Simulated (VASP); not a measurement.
# Neighbours in V, shell by shell

V in the cubic space group Im3̄m, a = 2.994 Å. The picture shows the structure after relaxing cell and atoms with PBE in VASP.

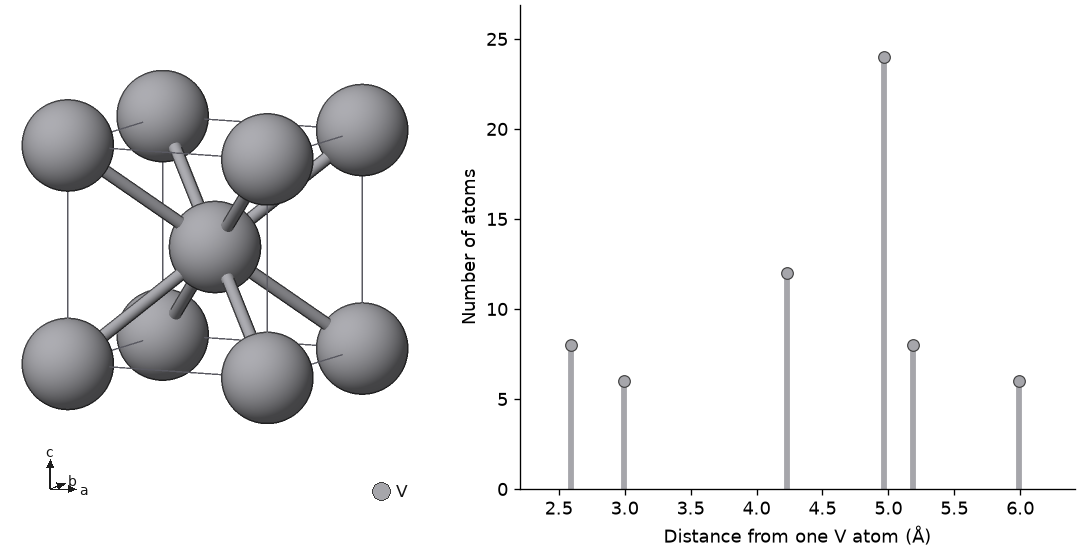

Counting outward from one V, the atoms come in shells: 8 V at 2.59 Å, 6 V at 2.99 Å, 12 V at 4.23 Å and 24 V at 4.96 Å. Eight nearest neighbours with six more only 15 % farther out mark a body-centred cubic lattice. A pair distribution function has its peaks at these distances, each broadened by the atoms' motion.

```
distance (Å)  element  atoms
       2.593        V      8
       2.994        V      6
       4.234        V     12
       4.964        V     24
       5.185        V      8
       5.987        V      6
```

Run time: 13 s on 4 MPI ranks of Intel Xeon 6975P-C (Granite Rapids), shared host (VASP, cell relaxation, PBE, spin-polarised, V, 1 atom, k-mesh 20×20×20, cutoff 450 eV).
